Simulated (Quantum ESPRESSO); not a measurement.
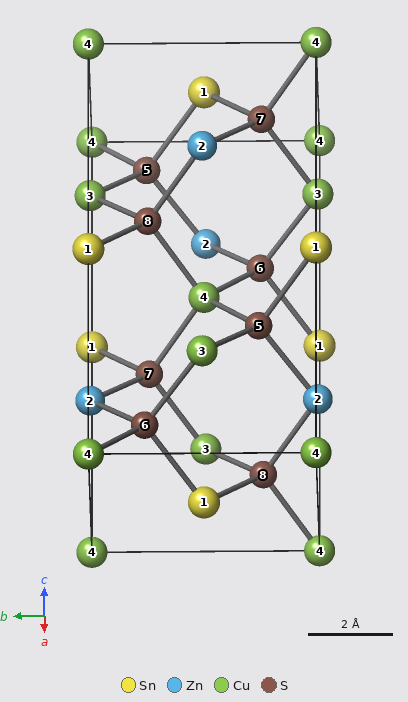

*The input geometry (ball-and-stick view of the cell 2 times as large as that of the calculation, set on its symmetry axes, seen at an oblique angle; atoms are numbered from 1 in the order of the input). An atom can appear more than once, as a periodic image.*

Near neighbours in the periodic cell (some may lie outside the picture): Sn has 4 S at 2.41 Å; Zn has 4 S at 2.33 Å; Cu has 4 S at 2.33 Å; S has 2 Cu at 2.33 Å, 1 Sn at 2.41 Å and 1 Zn at 2.33 Å.

# Band-structure run, with input and output: ZnCu$_{2}$SnS$_{4}$ (part 1 of 3)

The run: band-structure run of ZnCu$_{2}$SnS$_{4}$ (I-4, 8 atoms in the cell). Method and program: Kohn-Sham DFT of a periodic cell, LDA, GBRV 1.5 LDA, no spin polarisation (Quantum ESPRESSO 7.5).

The structure derives from an entry of the Crystallography Open Database.

### Input
```
&CONTROL
  calculation = 'scf'
  prefix = 'pwscf'
  outdir = './tmp'
  pseudo_dir = './pseudo'
  tprnfor = .true.
  tstress = .true.
  disk_io = 'low'
/
&SYSTEM
  ibrav = 0
  celldm(1) = 8
  nat = 8
  ntyp = 4
  ecutwfc = 68
  ecutrho = 544
  nbnd = 62
  occupations = 'smearing'
  smearing = 'fd'
  degauss = 0.00367493
/
&ELECTRONS
  conv_thr = 1.6d-09
  electron_maxstep = 120
  mixing_beta = 0.5
/
ATOMIC_SPECIES
Sn   118.7100 sn_lda_v1.4.uspp.F.UPF
Zn    65.3800 zn_lda_v1.uspp.F.UPF
Cu    63.5460 cu_lda_v1.2.uspp.F.UPF
S     32.0600 s_lda_v1.4.uspp.F.UPF
CELL_PARAMETERS alat
 -0.6418218566526   0.6418218566526   1.2814232851087
  0.6418218566526  -0.6418218566526   1.2814232851087
  0.6418218566526   0.6418218566526  -1.2814232851087
ATOMIC_POSITIONS crystal
Sn     0.5000000000    0.5000000000    0.0000000000
Zn     0.2500000000    0.7500000000    0.5000000000
Cu     0.7500000000    0.2500000000    0.5000000000
Cu     0.0000000000    0.0000000000    0.0000000000
S      0.6279900000    0.6283900000    0.5128000000
S      0.8848100000    0.3720100000    0.0004000000
S      0.1155900000    0.1151900000    0.4872000000
S      0.3716100000    0.8844100000    0.9996000000
K_POINTS automatic
6 6 6 0 0 0
```

### File bands.in
```
&CONTROL
  calculation = 'bands'
  prefix = 'pwscf'
  outdir = './tmp'
  pseudo_dir = './pseudo'
  disk_io = 'low'
  verbosity = 'high'
/
&SYSTEM
  ibrav = 0
  celldm(1) = 8
  nat = 8
  ntyp = 4
  ecutwfc = 68
  ecutrho = 544
  nbnd = 62
  occupations = 'smearing'
  smearing = 'fd'
  degauss = 0.00367493
/
&ELECTRONS
  conv_thr = 1d-08
  electron_maxstep = 120
  mixing_beta = 0.5
  diago_full_acc = .true.
  startingwfc = 'random'
/
ATOMIC_SPECIES
Sn   118.7100 sn_lda_v1.4.uspp.F.UPF
Zn    65.3800 zn_lda_v1.uspp.F.UPF
Cu    63.5460 cu_lda_v1.2.uspp.F.UPF
S     32.0600 s_lda_v1.4.uspp.F.UPF
CELL_PARAMETERS alat
 -0.6418218566526   0.6418218566526   1.2814232851087
  0.6418218566526  -0.6418218566526   1.2814232851087
  0.6418218566526   0.6418218566526  -1.2814232851087
ATOMIC_POSITIONS crystal
Sn     0.5000000000    0.5000000000    0.0000000000
Zn     0.2500000000    0.7500000000    0.5000000000
Cu     0.7500000000    0.2500000000    0.5000000000
Cu     0.0000000000    0.0000000000    0.0000000000
S      0.6279900000    0.6283900000    0.5128000000
S      0.8848100000    0.3720100000    0.0004000000
S      0.1155900000    0.1151900000    0.4872000000
S      0.3716100000    0.8844100000    0.9996000000
K_POINTS crystal
60
 0.0000000000  0.0000000000  0.0000000000 1
 0.0000000000  0.0000000000  0.0625000000 1
 0.0000000000  0.0000000000  0.1250000000 1
 0.0000000000  0.0000000000  0.1875000000 1
 0.0000000000  0.0000000000  0.2500000000 1
 0.0000000000  0.0000000000  0.3125000000 1
 0.0000000000  0.0000000000  0.3750000000 1
 0.0000000000  0.0000000000  0.4375000000 1
 0.0000000000  0.0000000000  0.5000000000 1
-0.1254335710  0.1254335710  0.5000000000 1
-0.1722543746  0.1722543746  0.4531791964 1
-0.2190751783  0.2190751783  0.4063583928 1
-0.2658959819  0.2658959819  0.3595375891 1
-0.3127167855  0.3127167855  0.3127167855 1
-0.2736271873  0.2736271873  0.2736271873 1
-0.2345375891  0.2345375891  0.2345375891 1
-0.1954479909  0.1954479909  0.1954479909 1
-0.1563583928  0.1563583928  0.1563583928 1
-0.1172687946  0.1172687946  0.1172687946 1
-0.0781791964  0.0781791964  0.0781791964 1
-0.0390895982  0.0390895982  0.0390895982 1
 0.0000000000  0.0000000000  0.0000000000 1
 0.0833333333  0.0833333333 -0.0833333333 1
 0.1666666667  0.1666666667 -0.1666666667 1
 0.2500000000  0.2500000000 -0.2500000000 1
 0.3333333333  0.3333333333 -0.3333333333 1
 0.4166666667  0.4166666667 -0.4166666667 1
 0.5000000000  0.5000000000 -0.5000000000 1
 0.4625433571  0.5374566429 -0.4625433571 1
 0.4250867142  0.5749132858 -0.4250867142 1
 0.3876300713  0.6123699287 -0.3876300713 1
 0.3501734284  0.6498265716 -0.3501734284 1
 0.3127167855  0.6872832145 -0.3127167855 1
 0.2084778570  0.6248554763 -0.2084778570 1
 0.1042389285  0.5624277382 -0.1042389285 1
 0.0000000000  0.5000000000  0.0000000000 1
 0.0357142857  0.4642857143  0.0357142857 1
 0.0714285714  0.4285714286  0.0714285714 1
 0.1071428571  0.3928571429  0.1071428571 1
 0.1428571429  0.3571428571  0.1428571429 1
 0.1785714286  0.3214285714  0.1785714286 1
 0.2142857143  0.2857142857  0.2142857143 1
 0.2500000000  0.2500000000  0.2500000000 1
 0.3125000000  0.3125000000  0.1561416072 1
 0.3750000000  0.3750000000  0.0622832145 1
 0.4375000000  0.4375000000 -0.0315751783 1
 0.5000000000  0.5000000000 -0.1254335710 1
 0.5000000000  0.5000000000 -0.1670520631 1
 0.5000000000  0.5000000000 -0.2086705552 1
 0.5000000000  0.5000000000 -0.2502890473 1
 0.5000000000  0.5000000000 -0.2919075395 1
 0.5000000000  0.5000000000 -0.3335260316 1
 0.5000000000  0.5000000000 -0.3751445237 1
 0.5000000000  0.5000000000 -0.4167630158 1
 0.5000000000  0.5000000000 -0.4583815079 1
 0.5000000000  0.5000000000 -0.5000000000 1
 0.0000000000  0.0000000000  0.5000000000 1
 0.0833333333  0.0833333333  0.4166666667 1
 0.1666666667  0.1666666667  0.3333333333 1
 0.2500000000  0.2500000000  0.2500000000 1
```

Run on 2 threads of Arm Neoverse V2, 24 GiB of memory available, shared host.

Run as:
```bash
OMP_NUM_THREADS=1 mpirun -n 2 pw.x -nk 2 -in pw.in > pw.out
OMP_NUM_THREADS=1 mpirun -n 2 pw.x -nk 2 -in bands.in > bands.out
```

### The program's output
```
This program is part of the open-source Quantum ESPRESSO suite
     for quantum simulation of materials; please cite
         "P. Giannozzi et al., J. Phys.:Condens. Matter 21 395502 (2009);
         "P. Giannozzi et al., J. Phys.:Condens. Matter 29 465901 (2017);
         "P. Giannozzi et al., J. Chem. Phys. 152 154105 (2020);
          URL
     in publications or presentations arising from this work. More details at

     Message from routine setup:
     using ibrav=0 with symmetry is DISCOURAGED, use correct ibrav instead

     K-points division:     npool     =       2
     Subspace diagonalization in iterative solution of the eigenvalue problem:
     a serial algorithm will be used

     G-vector sticks info
     --------------------
     sticks:   dense  smooth     PW     G-vecs:    dense   smooth      PW
     Sum        6445    3207   1001               231697    81709   14009

     Using Slab Decomposition

     bravais-lattice index     =            0
     lattice parameter (alat)  =       8.0000  a.u.
     unit-cell volume          =    1081.0644 (a.u.)^3
     number of atoms/cell      =            8
     number of atomic types    =            4
     number of electrons       =        96.00
     number of Kohn-Sham states=           62
     kinetic-energy cutoff     =      68.0000  Ry
     charge density cutoff     =     544.0000  Ry
     scf convergence threshold =      1.6E-09
     mixing beta               =       0.5000
     number of iterations used =            8  plain     mixing
     Exchange-correlation=  SLA  PZ   NOGX NOGC
                           (   1   1   0   0   0   0   0)

     celldm(1)=   8.000000  celldm(2)=   0.000000  celldm(3)=   0.000000
     celldm(4)=   0.000000  celldm(5)=   0.000000  celldm(6)=   0.000000

     crystal axes: (cart. coord. in units of alat)
               a(1) = (  -0.641822   0.641822   1.281423 )
               a(2) = (   0.641822  -0.641822   1.281423 )
               a(3) = (   0.641822   0.641822  -1.281423 )

     reciprocal axes: (cart. coord. in units 2 pi/alat)
               b(1) = ( -0.000000  0.779032  0.390191 )
               b(2) = (  0.779032 -0.000000  0.390191 )
               b(3) = (  0.779032  0.779032  0.000000 )

     PseudoPot. # 1 for Sn read from file:
     sn_lda_v1.4.uspp.F.UPF
     Pseudo is Ultrasoft + core correction, Zval = 14.0
     Generated by new atomic code, or converted to UPF format
     Using radial grid of  891 points,  6 beta functions with:
                l(1) =   0
                l(2) =   0
                l(3) =   1
                l(4) =   1
                l(5) =   2
                l(6) =   2
     Q(r) pseudized with  8 coefficients,  rinner =    1.350   1.350   1.350
                                                       1.350   1.350

     PseudoPot. # 2 for Zn read from file:
     zn_lda_v1.uspp.F.UPF
     Pseudo is Ultrasoft, Zval = 20.0
     Generated by new atomic code, or converted to UPF format
     Using radial grid of  943 points,  6 beta functions with:
                l(1) =   0
                l(2) =   0
                l(3) =   1
                l(4) =   1
                l(5) =   2
                l(6) =   2
     Q(r) pseudized with  8 coefficients,  rinner =    1.100   1.100   1.100
                                                       1.100   1.100

     PseudoPot. # 3 for Cu read from file:
     cu_lda_v1.2.uspp.F.UPF
     Pseudo is Ultrasoft + core correction, Zval = 19.0
     Generated by new atomic code, or converted to UPF format
     Using radial grid of  867 points,  6 beta functions with:
                l(1) =   0
                l(2) =   0
                l(3) =   1
                l(4) =   1
                l(5) =   2
                l(6) =   2
     Q(r) pseudized with  8 coefficients,  rinner =    1.150   1.150   1.150
                                                       1.150   1.150

     PseudoPot. # 4 for S  read from file:
     s_lda_v1.4.uspp.F.UPF
     Pseudo is Ultrasoft + core correction, Zval =  6.0
     Generated by new atomic code, or converted to UPF format
     Using radial grid of  907 points,  6 beta functions with:
                l(1) =   0
                l(2) =   0
                l(3) =   1
                l(4) =   1
                l(5) =   2
                l(6) =   2
     Q(r) pseudized with  8 coefficients,  rinner =    1.300   1.300   1.300
                                                       1.300   1.300

     atomic species   valence    mass     pseudopotential
     Sn               14.00   118.71000     Sn( 1.00)
     Zn               20.00    65.38000     Zn( 1.00)
     Cu               19.00    63.54600     Cu( 1.00)
     S                 6.00    32.06000     S ( 1.00)

      4 Sym. Ops. (no inversion) found

   Cartesian axes

     site n.     atom                  positions (alat units)
         1        Sn     tau(   1) = (   0.0000000   0.0000000   1.2814233  )
         2        Zn     tau(   2) = (   0.6418219   0.0000000   0.6407116  )
         3        Cu     tau(   3) = (   0.0000000   0.6418219   0.6407116  )
         4        Cu     tau(   4) = (   0.0000000   0.0000000   0.0000000  )
         5        S      tau(   5) = (   0.3293830   0.3288695   0.9528407  )
         6        S      tau(   6) = (  -0.3288695   0.3293830   1.6100058  )
         7        S      tau(   7) = (   0.3124389   0.3129523  -0.3285826  )
         8        S      tau(   8) = (   0.9706914   0.3124389   0.3285826  )

     number of k points=    36  Fermi-Dirac smearing, width (Ry)=  0.0037
                       cart. coord. in units 2pi/alat
        k(    1) = (   0.0000000   0.0000000   0.0000000), wk =   0.0092593
        k(    2) = (   0.1298387   0.1298387   0.0000000), wk =   0.0370370
        k(    3) = (   0.2596775   0.2596775   0.0000000), wk =   0.0370370
        k(    4) = (  -0.3895162  -0.3895162   0.0000000), wk =   0.0185185
        k(    5) = (   0.1298387  -0.0000000   0.0650319), wk =   0.0740741
        k(    6) = (   0.2596775   0.1298387   0.0650319), wk =   0.0740741
        k(    7) = (   0.3895162   0.2596775   0.0650319), wk =   0.0740741
        k(    8) = (   0.2596775  -0.0000000   0.1300637), wk =   0.0740741
        k(    9) = (   0.3895162   0.1298387   0.1300637), wk =   0.0740741
        k(   10) = (   0.5193549   0.2596775   0.1300637), wk =   0.0740741
        k(   11) = (   0.1298387  -0.1298387   0.1300637), wk =   0.0740741
        k(   12) = (  -0.3895162   0.0000000  -0.1950956), wk =   0.0370370
        k(   13) = (  -0.2596775   0.1298387  -0.1950956), wk =   0.0740741
        k(   14) = (   0.2596775   0.2596775   0.1300637), wk =   0.0740741
        k(   15) = (   0.3895162   0.3895162   0.1300637), wk =   0.0370370
        k(   16) = (   0.0000000   0.0000000   0.1300637), wk =   0.0185185
        k(   17) = (   0.3895162   0.2596775   0.1950956), wk =   0.0740741
        k(   18) = (  -0.0000000  -0.1298387   0.1950956), wk =   0.0740741
        k(   19) = (  -0.7790324  -0.2596775  -0.1300637), wk =   0.0740741
        k(   20) = (  -0.6491936  -0.1298387  -0.1300637), wk =   0.0740741
        k(   21) = (  -0.0000000   0.3895162  -0.0650319), wk =   0.0740741
        k(   22) = (  -0.6491936  -0.2596775  -0.0650319), wk =   0.0740741
        k(   23) = (   0.0000000   0.2596775   0.0000000), wk =   0.0370370
        k(   24) = (   0.1298387   0.3895162   0.0000000), wk =   0.0370370
        k(   25) = (  -0.5193549  -0.2596775   0.0000000), wk =   0.0370370
        k(   26) = (  -0.0000000  -0.0000000   0.2601274), wk =   0.0185185
        k(   27) = (  -0.7790324  -0.1298387  -0.0650319), wk =   0.0740741
        k(   28) = (  -0.0000000   0.5193549  -0.0000000), wk =   0.0370370
        k(   29) = (  -0.6491936  -0.1298387  -0.0000000), wk =   0.0370370
        k(   30) = (  -0.7790324  -0.7790324  -0.3901911), wk =   0.0092593
        k(   31) = (   0.1298387   0.2596775  -0.0650319), wk =   0.0740741
        k(   32) = (   0.2596775   0.3895162  -0.0650319), wk =   0.0740741
        k(   33) = (   0.1298387   0.3895162  -0.1300637), wk =   0.0740741
        k(   34) = (   0.1298387  -0.2596775   0.1950956), wk =   0.0740741
        k(   35) = (  -0.2596775  -0.6491936   0.0650319), wk =   0.0740741
        k(   36) = (   0.3895162   0.1298387   0.0000000), wk =   0.0370370

     Dense  grid:   231697 G-vectors     FFT dimensions: (  96,  96,  96)

     Smooth grid:    81709 G-vectors     FFT dimensions: (  72,  72,  72)

     Initial potential from superposition of free atoms

     starting charge      92.9997, renormalised to      96.0000
     Starting wfcs are   64 randomized atomic wfcs

     Self-consistent Calculation

     iteration #  1     ecut=    68.00 Ry     beta= 0.50
     Davidson diagonalization with overlap
     ethr =  1.00E-02,  avg # of iterations =  5.1

     total energy              =   -1458.85217904 Ry
     estimated scf accuracy    <      96.49770328 Ry

     iteration #  2     ecut=    68.00 Ry     beta= 0.50
     Davidson diagonalization with overlap
     ethr =  1.00E-02,  avg # of iterations =  5.7

     total energy              =   -1482.37255798 Ry
     estimated scf accuracy    <     367.90666148 Ry

     iteration #  3     ecut=    68.00 Ry     beta= 0.50
     Davidson diagonalization with overlap
     ethr =  1.00E-02,  avg # of iterations =  4.1

     total energy              =   -1526.26494019 Ry
     estimated scf accuracy    <      51.90908396 Ry

     iteration #  4     ecut=    68.00 Ry     beta= 0.50
     Davidson diagonalization with overlap
     ethr =  1.00E-02,  avg # of iterations =  2.0

     total energy              =   -1525.71033400 Ry
     estimated scf accuracy    <      15.04067642 Ry

     iteration #  5     ecut=    68.00 Ry     beta= 0.50
     Davidson diagonalization with overlap
     ethr =  1.00E-02,  avg # of iterations =  1.1

     total energy              =   -1525.11363217 Ry
     estimated scf accuracy    <       6.90148809 Ry

     iteration #  6     ecut=    68.00 Ry     beta= 0.50
     Davidson diagonalization with overlap
     ethr =  7.19E-03,  avg # of iterations =  1.0

     total energy              =   -1523.75597795 Ry
     estimated scf accuracy    <       4.25319009 Ry

     iteration #  7     ecut=    68.00 Ry     beta= 0.50
     Davidson diagonalization with overlap
     ethr =  4.43E-03,  avg # of iterations =  2.0

     total energy              =   -1523.99507658 Ry
     estimated scf accuracy    <       0.92427669 Ry

     iteration #  8     ecut=    68.00 Ry     beta= 0.50
     Davidson diagonalization with overlap
     ethr =  9.63E-04,  avg # of iterations =  3.9

     total energy              =   -1523.91084900 Ry
     estimated scf accuracy    <       0.58870704 Ry
```

The LDA band structure behind this (8 atoms in its input) took 27 min of wall time on 2 MPI ranks of Arm Neoverse V2. The machine was shared with other jobs.
